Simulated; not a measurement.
# Foreign atoms in Al₂O₃: formation energies and levels

Foreign atoms in Al₂O₃ (R3̄c): H on an O site (H_O); Br on an O site (Br_O); N on an O site (N_O). All were run with HSE06. Each line is the lowest formation energy of one defect, its slope the charge, its dots the transition levels. Chemical potentials are those of the pure elements.

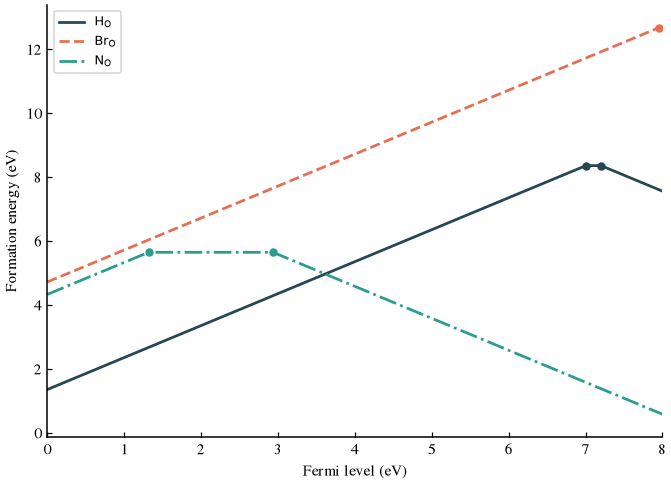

Br_O is a donor with its level in the gap, 0.05 eV below the conduction edge. H_O and N_O can act either way, depending on the Fermi level.

```
defect  charge states  transition levels above the valence edge (eV)
   H_O       +1 to −1                  +1/0 at 7.01 and 0/−1 at 7.20
  Br_O        +1 to 0                                   +1/0 at 7.95
   N_O       +1 to −1                  +1/0 at 1.32 and 0/−1 at 2.93
```

Charged states carry finite-size corrections of up to 0.48 eV. Levels within about 0.2 eV of a band edge can't be told from shallow ones in a cell of 80 atoms. The gap is 8.00 eV in HSE06; for gaps this wide it too falls short as a rule. Compounds of the foreign elements can set lower chemical potentials, which raises each defect's energy by an amount of its own and leaves its levels alone; so compare slopes and levels rather than heights.

Unless a measurement is named, the values are calculated.

Measured cost of this study's runs, whether or not they are used above, on shared hosts:

| run | level | formula | atoms | charge | k-mesh | cutoff | hardware | runs | wall time |
| --- | --- | --- | --- | --- | --- | --- | --- | --- | --- |
| relaxation of atoms, from a saved state | HSE06 | Al32HO47; Al32BrO47 | 80 | -1 to +1 | 1×1×1 | 420 eV | 8 threads of Arm Neoverse V2 | 3 | 88 s to 3.2 min each |
| relaxation of atoms, from a saved state | HSE06, spin-polarised | Al32HO47; Al32BrO47 | 80 | 0 to +2 | 1×1×1 | 420 eV | 8 threads of Arm Neoverse V2 | 3 | 3.1 to 8.1 min each |
| relaxation of atoms | HSE06 | Al2O3 | 10 | 0 | 2×2×2 | 420 eV | 8 threads of Arm Neoverse V2 | 2 | 2.9 to 3 s each |
| SCF, from a saved state | HSE06 | Al32HO47; Al32BrO47 | 80 | -1 to +1 | 1×1×1 | 420 eV | 8 threads of Arm Neoverse V2 | 3 | 1.8 min each |
| SCF and fields at the nuclei, from a saved state | HSE06, spin-polarised | Al32HO47; Al32BrO47 | 80 | 0 to +2 | 1×1×1 | 420 eV | 8 threads of Arm Neoverse V2 | 3 | 4.2 to 16 min each |
| SCF and bands | HSE06 | Al2O3 | 10 | 0 | 2×2×2 | 420 eV | 8 threads of Arm Neoverse V2 | 2 | 11 min each |
| place-levels (post-processing) | HSE06 | Al32HO47; Al32BrO47 | 80 | 0 | – | – | 8 threads of Arm Neoverse V2 | 2 | 0.14 to 0.24 s each |
| relaxation of atoms, from a saved state | HSE06 | Al32NO47 | 80 | -1 to +1 | 1×1×1 | 420 eV | 8 threads of Arm Neoverse V1 | 2 | 82 s to 3.1 min each |
| relaxation of atoms, from a saved state | HSE06, spin-polarised | Al32NO47 | 80 | 0 to +1 | 1×1×1 | 420 eV | 8 threads of Arm Neoverse V1 | 2 | 4.5 to 8.5 min each |
| relaxation of atoms | HSE06 | Al2O3 | 10 | 0 | 2×2×2 | 420 eV | 8 threads of Arm Neoverse V1 | 1 | 3.6 s |
| SCF, from a saved state | HSE06 | Al32NO47 | 80 | -1 to +1 | 1×1×1 | 420 eV | 8 threads of Arm Neoverse V1 | 2 | 2.3 min each |
| SCF and fields at the nuclei, from a saved state | HSE06, spin-polarised | Al32NO47 | 80 | 0 to +1 | 1×1×1 | 420 eV | 8 threads of Arm Neoverse V1 | 2 | 5.8 to 6.2 min each |
| SCF and bands | HSE06 | Al2O3 | 10 | 0 | 2×2×2 | 420 eV | 8 threads of Arm Neoverse V1 | 1 | 15 min |
| place-levels (post-processing) | HSE06 | Al32NO47 | 80 | 0 | – | – | 8 threads of Arm Neoverse V1 | 1 | 0.31 s |

Each time is that of one step. Some steps read the files of earlier runs, which need not all be listed here.
